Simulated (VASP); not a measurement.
# Which native defect does SiNi3 form most easily?, part 3 of 6

Aim: formation energies of the vacancies and antisites of SiNi3, in the two limits of its composition. The start is a cell from a database of measured crystal structures.

VASP 6.6.1, plane waves and PAW; the level of theory is named at each step.

So far. Step 2 (Relaxing the host crystal): The run ended after 3 ionic steps, 0.030 eV below its first step, once forces and stress met EDIFFG = -0.02. Step 3 (The supercell without the defect): The host is treated as a metal, as its relaxation found a gap under 0.3 eV or none, and only the neutral defect is run.

The database entry behind the starting cell differs from later determinations by our own check (an axis about 0.9 % long against later determinations), so it need not match the best structure at ambient conditions.

**4. Reference Ni**

This step: PBE, spin-polarised from a ferromagnetic start (one magnetic atom a cell); plane waves and PAW (Ni) (VASP 6.6.1).

System of this step: Ni. It takes space group Fm-3m (No. 225, cubic). The conventional cell has a = 3.520 Å, b = 3.520 Å, c = 3.520 Å, α = 90.00°, β = 90.00°, γ = 90.00°. Nearest to Ni lie 12 Ni at 2.49 Å.

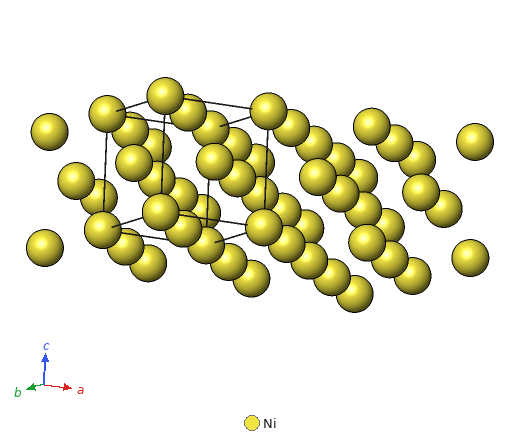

The cell of this step (nickel yellow). 3×2×1 conventional cells are drawn. Some periodic images of atoms are drawn too.

The reference for Ni is its crystal, relaxed at the cutoff of the large cell.

INCAR reads:

```
SYSTEM = Ni
PREC = Normal
ENCUT = 300
EDIFF = 1E-05
NELM = 120
ISMEAR = 1
SIGMA = 0.1
LREAL = Auto
ALGO = Fast
GGA = PE
NBANDS = 12
ISPIN = 2
MAGMOM = 0.7
LASPH = .TRUE.
LMAXMIX = 4
LORBIT = 11
LWAVE = .FALSE.
LCHARG = .FALSE.
KPAR = 8
IBRION = 2
NSW = 25
ISIF = 3
EDIFFG = -0.02
POTIM = 0.4
```

POSCAR reads:

```
Ni
1.0
    0.0000000000      1.7600000000      1.7600000000
    1.7600000000      0.0000000000      1.7600000000
    1.7600000000      1.7600000000      0.0000000000
Ni
1
Direct
    0.0000000000      0.0000000000      0.0000000000
```

KPOINTS reads:

```
Automatic mesh
0
Gamma
13 13 13
0 0 0
```

PAW data sets: Ni (PBE family, release 64).

Launch:

```
$ mpirun -np 8 vasp_std
```

What it wrote:

```text
[banner, memory and clock lines left out]
running    8 mpi-ranks, on    1 nodes
 distrk:  each k-point on    1 cores,    8 groups
 distr:  one band on    1 cores,    1 groups

 POSCAR found type information on POSCAR Ni
 POSCAR found :  1 types and       1 ions
 [... a notice as in an earlier step ...]

|                                                                             |
|               ----> ADVICE to this user running VASP <----                  |
|                                                                             |
|     You have a (more or less) 'small supercell' and for smaller cells       |
|     it is recommended to use the reciprocal-space projection scheme!        |
|     The real-space optimization is not efficient for small cells and it     |
|     is also less accurate ...                                               |
|     Therefore, set LREAL=.FALSE. in the INCAR file.                         |
|                                                                             |

 LDA part: xc-table for (Slater+PW92), standard interpolation
 POSCAR, INCAR and KPOINTS ok, starting setup
 FFT: planning ... GRIDC
 FFT: planning ... GRID_SOFT
 FFT: planning ... GRID
 WAVECAR not read
 entering main loop
       N       E                     dE             d eps       ncg     rms          rms(c)
DAV:   1     0.182416799681E+02    0.18242E+02   -0.32820E+03  4520   0.697E+02
DAV:   2    -0.598105181574E+01   -0.24223E+02   -0.22616E+02  4392   0.125E+02
DAV:   3    -0.649180374274E+01   -0.51075E+00   -0.50880E+00  4592   0.205E+01
DAV:   4    -0.649471510140E+01   -0.29114E-02   -0.29110E-02  4668   0.136E+00
DAV:   5    -0.649476170500E+01   -0.46604E-04   -0.46602E-04  4720   0.165E-01    0.975E+00
RMM:   6    -0.580678620979E+01    0.68798E+00   -0.25525E+00  4032   0.199E+01    0.627E+00
RMM:   7    -0.550608626509E+01    0.30070E+00   -0.38098E-01  4032   0.773E+00    0.214E+00
RMM:   8    -0.548555321626E+01    0.20533E-01   -0.70711E-03  4092   0.706E-01    0.944E-01
RMM:   9    -0.548385391061E+01    0.16993E-02   -0.11415E-03  4187   0.279E-01    0.226E-01
RMM:  10    -0.548341165702E+01    0.44225E-03   -0.32464E-04  4037   0.221E-01    0.432E-02
RMM:  11    -0.548341036350E+01    0.12935E-05   -0.57912E-05  3740   0.603E-02
   1 F= -.54834104E+01 E0= -.54834468E+01  d E =-.548341E+01  mag=     0.6271
 curvature:   0.00 expect dE= 0.000E+00 dE for cont linesearch  0.000E+00
 trial: gam= 0.00000 g(F)=  0.469E-64 g(S)=  0.303E-02 ort = 0.000E+00 (trialstep = 0.100E+01)
 search vector abs. value=  0.303E-02
 bond charge predicted
       N       E                     dE             d eps       ncg     rms          rms(c)
DAV:   1    -0.554688809019E+01   -0.63476E-01   -0.85199E-01  5088   0.123E+01    0.214E+00
RMM:   2    -0.550265103488E+01    0.44237E-01   -0.12777E-01  4032   0.442E+00    0.125E+00
RMM:   3    -0.548353880673E+01    0.19112E-01   -0.20280E-02  4032   0.178E+00    0.389E-01
RMM:   4    -0.548211727925E+01    0.14215E-02   -0.29873E-04  4043   0.157E-01    0.170E-01
RMM:   5    -0.548198821005E+01    0.12907E-03   -0.11814E-04  4034   0.125E-01    0.455E-02
RMM:   6    -0.548197412868E+01    0.14081E-04   -0.61452E-05  4053   0.939E-02    0.232E-02
RMM:   7    -0.548197419958E+01   -0.70900E-07   -0.68024E-06  2986   0.195E-02
   2 F= -.54819742E+01 E0= -.54820129E+01  d E =0.143616E-02  mag=     0.6259
[...]
3 F= -.54832873E+01 E0= -.54833246E+01  d E =0.123069E-03  mag=     0.6263
 curvature:  -0.26 expect dE=-0.853E-04 dE for cont linesearch -0.853E-04
 ZBRENT: interpolating
 opt :   0.3881  next Energy=    -5.483351 (dE= 0.590E-04)
 bond charge predicted
       N       E                     dE             d eps       ncg     rms          rms(c)
DAV:   1    -0.548456750962E+01   -0.12748E-02   -0.14812E-02  5000   0.164E+00    0.284E-01
RMM:   2    -0.548382976290E+01    0.73775E-03   -0.22272E-03  4032   0.579E-01    0.174E-01
RMM:   3    -0.548347000859E+01    0.35975E-03   -0.36400E-04  4006   0.239E-01    0.511E-02
RMM:   4    -0.548344565713E+01    0.24351E-04   -0.53048E-06  2992   0.211E-02    0.236E-02
RMM:   5    -0.548344350768E+01    0.21495E-05   -0.17319E-06  2655   0.145E-02
   4 F= -.54834435E+01 E0= -.54834803E+01  d E =-.331442E-04  mag=     0.6270
 curvature:  -0.19 expect dE=-0.408E-05 dE for cont linesearch -0.408E-05
 trial: gam= 0.00000 g(F)=  0.235E-63 g(S)=  0.210E-04 ort =-0.252E-03 (trialstep = 0.878E+00)
 search vector abs. value=  0.210E-04
 reached required accuracy - stopping structural energy minimisation
```

Wall time 8 s (8 MPI ranks of Intel Xeon Platinum 8375C at 2.90GHz (Ice Lake), shared host); peak memory 0.85 GiB.

Parts of OUTCAR (step 4):

```text
  LATTYP: Found a face centered cubic cell.
 ALAT       =     3.5200000000

The static configuration has the point symmetry O_h .

 Found     84 irreducible k-points:

   k-points           NKPTS =     84   k-points in BZ     NKDIM =     84   number of bands    NBANDS=     12

   dimension x,y,z NGX =    12 NGY =   12 NGZ =   12
   dimension x,y,z NGXF=    24 NGYF=   24 NGZF=   24

   ENCUT  =  300.0 eV  22.05 Ry    4.70 a.u.   3.52  3.52  3.52*2*pi/ulx,y,z

   NELECT =      10.0000    total number of electrons

 E-fermi :   9.4724

 spin component 1
 k-point     1 :       0.0000    0.0000    0.0000
  band No.  band energies     occupation
    ...
      2       7.0098      1.00000
      3       7.0098      1.00000
      4       7.0098      1.00000
      5       8.2032      1.00000
      6       8.2032      1.00000
      7      33.2236      0.00000
      8      37.1252      0.00000
      9      37.1253      0.00000
     10      37.1253      0.00000
     11      40.1118      0.00000
    ...

 k-point     2 :       0.0769    0.0000    0.0000
  band No.  band energies     occupation
    ...
      2       6.9508      1.00000
      3       7.0607      1.00000
      4       7.0607      1.00000
      5       8.1822      1.00000
      6       8.1822      1.00000
      7      32.3514      0.00000
      8      34.9323      0.00000
      9      36.6196      0.00000
     10      36.6197      0.00000
     11      40.8775      0.00000
    ...

 k-point     3 :       0.1538    0.0000    0.0000
  band No.  band energies     occupation
    ...
      2       6.8078      1.00000
      3       7.1756      1.00000
      4       7.1756      1.00000
      5       8.1557      1.00000
      6       8.1557      1.00000
      7      28.8660      0.00000
      8      34.0704      0.00000
      9      35.8085      0.00000
     10      35.8088      0.00000
     11      41.2183      0.00000
    ...

 k-point     4 :       0.2308    0.0000    0.0000
  band No.  band energies     occupation
    ...
      2       6.6896      1.00000
      3       7.2435      1.00000
      4       7.2435      1.00000
      5       8.2256      1.00000
      6       8.2256      1.00000
      7      24.8952      0.00000
      8      33.5032      0.00000
      9      35.1222      0.00000
     10      35.1223      0.00000
     11      41.0477      0.00000
    ...

  Total        0.0134678      0.0134678      0.0134678     -0.0000000      0.0000000     -0.0000000
  in kB        1.9934226      1.9934226      1.9934226     -0.0000000      0.0000000     -0.0000000
  external PRESSURE =       1.9934226 kB  Pullay stress =       0.0000000 kB

  energy-cutoff  :      300.00
  volume of cell :       10.82
      direct lattice vectors                 reciprocal lattice vectors
     0.000000000  1.755737070  1.755737070    -0.284780682  0.284780682  0.284780682
     1.755737070  0.000000000  1.755737070     0.284780682 -0.284780682  0.284780682
     1.755737070  1.755737070 -0.000000000     0.284780682  0.284780682 -0.284780682

 POSITION                                       TOTAL-FORCE (eV/Angst)
 -----------------------------------------------------------------------------------
      0.00000      0.00000     -0.00000         0.000000     -0.000000      0.000000
 -----------------------------------------------------------------------------------
    total drift:                               -0.000000     -0.000000     -0.000000

  FREE ENERGIE OF THE ION-ELECTRON SYSTEM (eV)
  ---------------------------------------------------
  free  energy   TOTEN  =        -5.4834435077 eV

  energy  without entropy=       -5.4835539120  energy(sigma->0) =       -5.48348031

 total charge
# of ion       s       p       d       tot
------------------------------------------
    1        0.500   0.503   8.304   9.308

 magnetization (x)
# of ion       s       p       d       tot
------------------------------------------
    1       -0.006  -0.024   0.668   0.639

[... 2 parts as in an earlier step ...]

[... 11 further parts left out ...]
```

The cell holds one magnetic atom, so no antiferromagnetic order fits into it.

Relaxation path:

```tsv
step	energy less that of the first step (eV)	largest force (eV/Å)	pressure (GPa)	volume (Å³)
1	0.0000	0.0000	-2.38	10.90
2	0.0014	0.0000	2.27	10.70
3	0.0001	0.0000	0.79	10.80
4	0.0000	0.0000	0.20	10.82
```

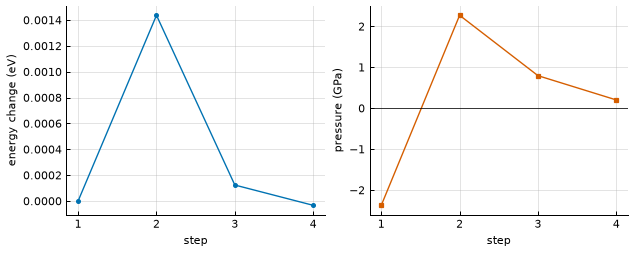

Energy and pressure along the relaxation.

```tsv
conventional cell, symmetrised	before	after	change
a (Å)	3.520	3.511	-0.2 %
b (Å)	3.520	3.511	-0.2 %
c (Å)	3.520	3.511	-0.2 %
volume (Å³/atom)	10.90	10.82	-0.7 %
```

Final coordinates:

```xyz
1
Lattice="0.0000 1.7557 1.7557 1.7557 0.0000 1.7557 1.7557 1.7557 0.0000" Properties=species:S:1:pos:R:3 pbc="T T T"
Ni    0.0000    0.0000    0.0000
```

Numbers from this step:

| Quantity | Value |
| --- | --- |
| electronic cycles | 29 |
| electrons | 10 |
| free energy (TOTEN) | -5.483 eV |
| Fermi energy | 9.472 eV |
| moment of the cell, from the last line of the log | 0.63 μB |

Spin moment in the PAW sphere by atom:

```tsv
atom	spin moment in the PAW sphere (μB)
Ni1	0.639
```

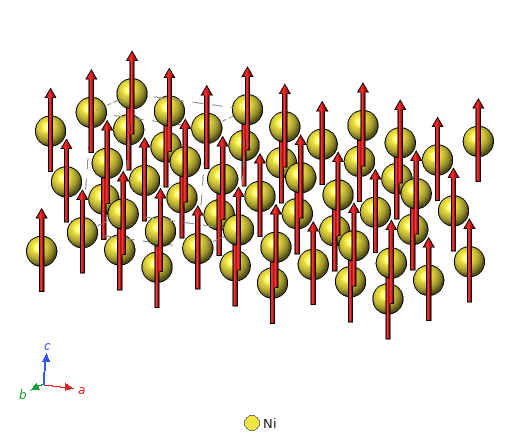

Spin moment in the PAW sphere as arrows, the longest 0.639 μB. Up and down stand for the sign. Arrows give size and sign along the axis of quantisation, drawn up and down the page. 3×2×1 conventional cells are drawn. Some periodic images of atoms are drawn too.

The run ended after 4 ionic steps, 0.000 eV below its first step, once forces and stress met EDIFFG = -0.02.

Energy at zero smearing: -5.48348 eV.

**5. Reference Si**

This step: PBE; plane waves and PAW (Si) (VASP 6.6.1).

System of this step: Si. The structure is cubic, space group Fd-3m (No. 227). The conventional cell has a = 5.430 Å, b = 5.430 Å, c = 5.430 Å, α = 90.00°, β = 90.00°, γ = 90.00°. Nearest to Si lie 4 Si at 2.35 Å.

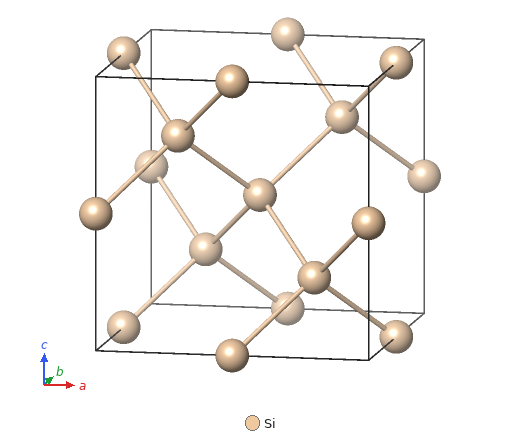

The cell of this step (silicon light orange). Some periodic images of atoms are drawn too.

The reference for Si is its crystal, relaxed at the cutoff of the large cell.

INCAR reads:

```
SYSTEM = Si
PREC = Normal
ENCUT = 300
EDIFF = 1E-05
NELM = 120
ISMEAR = 0
SIGMA = 0.1
LREAL = Auto
ALGO = Fast
GGA = PE
NBANDS = 10
LORBIT = 11
LWAVE = .FALSE.
LCHARG = .FALSE.
KPAR = 8
IBRION = 2
NSW = 25
ISIF = 3
EDIFFG = -0.02
POTIM = 0.4
```

POSCAR reads:

```
Si
1.0
    0.0000000000      2.7150000000      2.7150000000
    2.7150000000      0.0000000000      2.7150000000
    2.7150000000      2.7150000000      0.0000000000
Si
2
Direct
    0.0000000000      0.0000000000      0.0000000000
    0.2500000000      0.2500000000      0.2500000000
```

KPOINTS reads:

```
Automatic mesh
0
Gamma
9 9 9
0 0 0
```

PAW data sets: Si (PBE family, release 64).

Launch:

```
$ mpirun -np 8 vasp_std
```

What it wrote:

```text
[banner, memory and clock lines left out]
running    8 mpi-ranks, on    1 nodes
 distrk:  each k-point on    1 cores,    8 groups
 distr:  one band on    1 cores,    1 groups

 POSCAR found type information on POSCAR Si
 POSCAR found :  1 types and       2 ions
 [... a notice as in an earlier step ...]

 [... a notice as in an earlier step ...]

 LDA part: xc-table for (Slater+PW92), standard interpolation
 POSCAR, INCAR and KPOINTS ok, starting setup
 FFT: planning ... GRIDC
 FFT: planning ... GRID_SOFT
 FFT: planning ... GRID
 WAVECAR not read
 entering main loop
       N       E                     dE             d eps       ncg     rms          rms(c)
DAV:   1     0.129001174781E+01    0.12900E+01   -0.24564E+03   700   0.402E+02
DAV:   2    -0.107119817859E+02   -0.12002E+02   -0.11491E+02  1016   0.687E+01
DAV:   3    -0.110182162398E+02   -0.30623E+00   -0.30544E+00   880   0.957E+00
DAV:   4    -0.110202240088E+02   -0.20078E-02   -0.20075E-02   876   0.934E-01
DAV:   5    -0.110202363204E+02   -0.12312E-04   -0.12311E-04   870   0.639E-02    0.498E+00
RMM:   6    -0.108954011485E+02    0.12484E+00   -0.43619E-02   700   0.107E+00    0.303E+00
RMM:   7    -0.108383301392E+02    0.57071E-01   -0.97557E-02   707   0.173E+00    0.201E-01
RMM:   8    -0.108398167719E+02   -0.14866E-02   -0.55702E-03   700   0.517E-01    0.729E-02
RMM:   9    -0.108399821880E+02   -0.16542E-03   -0.77228E-04   700   0.187E-01    0.772E-02
RMM:  10    -0.108400322549E+02   -0.50067E-04   -0.14317E-04   700   0.846E-02    0.181E-02
RMM:  11    -0.108400373051E+02   -0.50502E-05   -0.31143E-05   622   0.407E-02
   1 F= -.10840037E+02 E0= -.10840037E+02  d E =-.108400E+02
 curvature:   0.00 expect dE= 0.000E+00 dE for cont linesearch  0.000E+00
 trial: gam= 0.00000 g(F)=  0.131E-44 g(S)=  0.117E-01 ort = 0.000E+00 (trialstep = 0.100E+01)
 search vector abs. value=  0.117E-01
 bond charge predicted
       N       E                     dE             d eps       ncg     rms          rms(c)
DAV:   1    -0.108472962972E+02   -0.72640E-02   -0.13720E-01   760   0.169E+00    0.345E-01
RMM:   2    -0.108449025138E+02    0.23938E-02   -0.16519E-03   700   0.258E-01    0.208E-01
RMM:   3    -0.108436389266E+02    0.12636E-02   -0.15514E-03   700   0.212E-01    0.338E-02
RMM:   4    -0.108436489125E+02   -0.99859E-05   -0.14424E-04   700   0.894E-02    0.419E-02
RMM:   5    -0.108436471162E+02    0.17962E-05   -0.19386E-05   573   0.348E-02
   2 F= -.10843647E+02 E0= -.10843647E+02  d E =-.360981E-02
 trial-energy change:   -0.003610  1 .order   -0.003726   -0.011722    0.004270
 step:   0.7243(harm=  0.7330)  dis= 0.00000  next Energy=   -10.844238 (dE=-0.420E-02)
 bond charge predicted
       N       E                     dE             d eps       ncg     rms          rms(c)
DAV:   1    -0.108445276954E+02   -0.87878E-03   -0.10702E-02   774   0.475E-01    0.917E-02
RMM:   2    -0.108443443662E+02    0.18333E-03   -0.12492E-04   700   0.705E-02    0.551E-02
RMM:   3    -0.108442515094E+02    0.92857E-04   -0.11973E-04   700   0.585E-02    0.975E-03
RMM:   4    -0.108442532491E+02   -0.17397E-05   -0.10801E-05   526   0.242E-02
   3 F= -.10844253E+02 E0= -.10844253E+02  d E =-.421594E-02
 curvature:  -0.37 expect dE=-0.240E-07 dE for cont linesearch -0.240E-07
 trial: gam= 0.00000 g(F)=  0.284E-44 g(S)=  0.657E-07 ort =-0.277E-04 (trialstep = 0.945E+00)
 search vector abs. value=  0.658E-07
 reached required accuracy - stopping structural energy minimisation
```

It took 2.2 s on 8 MPI ranks; peak memory 0.83 GiB.

From OUTCAR (step 5):

```text
   k-points           NKPTS =     35   k-points in BZ     NKDIM =     35   number of bands    NBANDS=     10

   ENCUT  =  300.0 eV  22.05 Ry    4.70 a.u.   5.42  5.42  5.42*2*pi/ulx,y,z

   NELECT =       8.0000    total number of electrons

 E-fermi :   5.9497

 k-point     1 :       0.0000    0.0000    0.0000
  band No.  band energies     occupation
      1      -6.1906      2.00000
      2       5.6450      1.99998
      3       5.6451      1.99998
      4       5.6451      1.99998
      5       8.2052      0.00000
      6       8.2052      0.00000
      7       8.2052      0.00000
      8       8.8050      0.00000
      9      13.3851      0.00000
    ...

  Total       -0.0010652     -0.0010652     -0.0010652     -0.0000000      0.0000000      0.0000000
  in kB       -0.0418455     -0.0418455     -0.0418455     -0.0000000      0.0000000      0.0000000
  external PRESSURE =      -0.0418455 kB  Pullay stress =       0.0000000 kB

 POSITION                                       TOTAL-FORCE (eV/Angst)
 -----------------------------------------------------------------------------------
      0.00000      0.00000      0.00000        -0.000000     -0.000000     -0.000000
      1.36604      1.36604      1.36604         0.000000      0.000000      0.000000
 -----------------------------------------------------------------------------------
    total drift:                                0.000000      0.000000      0.000000

  FREE ENERGIE OF THE ION-ELECTRON SYSTEM (eV)
  ---------------------------------------------------
  free  energy   TOTEN  =       -10.8442532491 eV

  energy  without entropy=      -10.8442532050  energy(sigma->0) =      -10.84425323

[... 1 part as in an earlier step ...]

[... 15 further parts left out ...]
```

The gap is read on the k-mesh alone, so it is an upper bound where the band edges lie off the mesh.

The steps of the relaxation:

```tsv
step	energy less that of the first step (eV)	largest force (eV/Å)	pressure (GPa)	volume (Å³)
1	0.0000	0.0000	1.80	40.03
2	-0.0036	0.0000	-0.64	41.08
3	-0.0042	0.0000	0.00	40.79
```

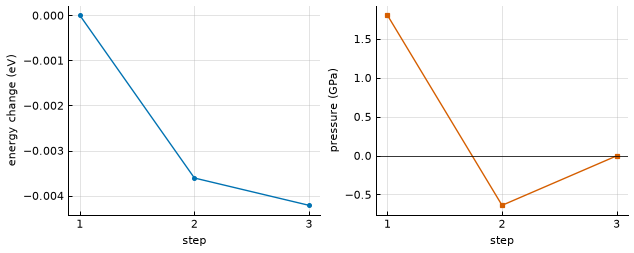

Energy and pressure along the relaxation.

```tsv
conventional cell, symmetrised	before	after	change
a (Å)	5.430	5.464	+0.6 %
b (Å)	5.430	5.464	+0.6 %
c (Å)	5.430	5.464	+0.6 %
volume (Å³/atom)	20.01	20.39	+1.9 %
```

The relaxed structure:

```xyz
2
Lattice="0.0000 2.7321 2.7321 2.7321 0.0000 2.7321 2.7321 2.7321 0.0000" Properties=species:S:1:pos:R:3 pbc="T T T"
Si    0.0000    0.0000    0.0000
Si    1.3660    1.3660    1.3660
```

Numbers from this step:

```yaml
electronic_cycles: 20
electrons: 8
free_energy_toten: -10.84 eV
fermi_energy: 5.950 eV
metallic: no
gap_on_the_k_mesh: 0.6199 eV
least_direct_gap_on_the_k_mesh: 2.560 eV
```

The run ended after 3 ionic steps, 0.004 eV below its first step, once forces and stress met EDIFFG = -0.02.

Energy at zero smearing: -10.84425 eV.

(Part 3 of 6 ends here.)

[Lines on the potential files, build, host, timing and source positions are cut from VASP's logs without a mark.]

[Logs are printed without paths, hosts, clocks, repeated set-up lines and the standing remarks that a program may print on its own settings, such as how far it seeks lower states.]

[Hosts, paths, dates, database ids (printed as entryN), source tags and the programs' standing remarks are cut or masked in the printed files.]

[Runs that stopped without an error message from VASP are left out.]

[In band tables of VASP the shares of atoms and orbitals are scaled to a sum of 1 inside the atoms' spheres.]
